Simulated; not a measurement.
# ZnS: the cost of one run

Method: DFT PBE, scalar-relativistic, plane waves, PAW.

3 further runs of the same task are left out: 3 set aside as unsound or not needed.

**1. The system as given**

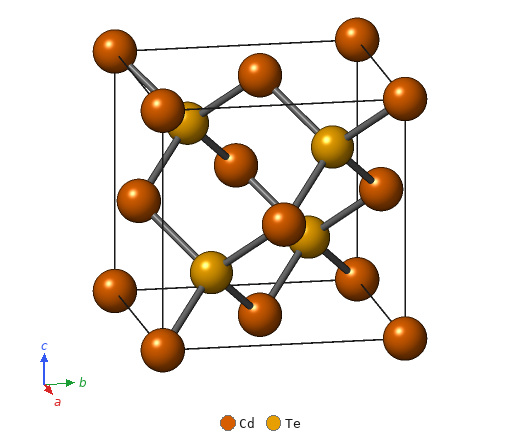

Start, viewed slightly off an axis; cadmium orange, tellurium amber. Atoms on the faces are drawn again on the opposite ones. The cell drawn here is the conventional one.

As a file:

```cif
data_structure
_symmetry_space_group_name_H-M 'P 1'
_symmetry_Int_Tables_number 1
_cell_length_a 4.6805
_cell_length_b 4.6805
_cell_length_c 4.6805
_cell_angle_alpha 60.000
_cell_angle_beta 60.000
_cell_angle_gamma 60.000
_cell_volume 72.51
loop_
_atom_site_label
_atom_site_type_symbol
_atom_site_fract_x
_atom_site_fract_y
_atom_site_fract_z
_atom_site_occupancy
Cd1 Cd 0.00000 0.00000 0.00000 1
Te1 Te 0.25000 0.25000 0.25000 1
```

It goes back to an entry of the Materials Project.

This cell was relaxed beforehand with the same method: volume 36.25 Å³/atom, gap on the mesh 0.58 eV.

**2. The substitution Cd → Zn, Te → S**

ZnS starts from the relaxed positions of CdTe, with all lengths scaled by 0.865, a guess from tabulated radii.

**3. A first look at the start (ZnS)**

The input, input.yaml:

```yaml
crystal:
  lattice:
    - [0.0, 2.863208301, 2.863208301]
    - [2.863208301, 0.0, 2.863208301]
    - [2.863208301, 2.863208301, 0.0]
  atoms:
    - { symbol: Zn, position: [0.0, 0.0, 0.0] }
    - { symbol: S, position: [0.25, 0.25, 0.25] }
basis:
  ecutwfc: 420
kpoints:
  mp_grid: { grid: [6, 6, 6] }
hamiltonian:
  xc: pbe
scf:
  occupations: { method: gaussian, width: 0.1 }
output:
  forces: true
  stress: true
  eigenvalues: true
```

Started as:

```
$ dft run input.yaml --threads 1 --pin off --max-ram 2560MiB --backend cpu --events-out ev --progress --plain --runs-dir out
```

Q: Estimate wall time and peak memory on 1 thread of Arm Neoverse V2, shared host.

About 1 s, with a peak of 0.28 GiB.
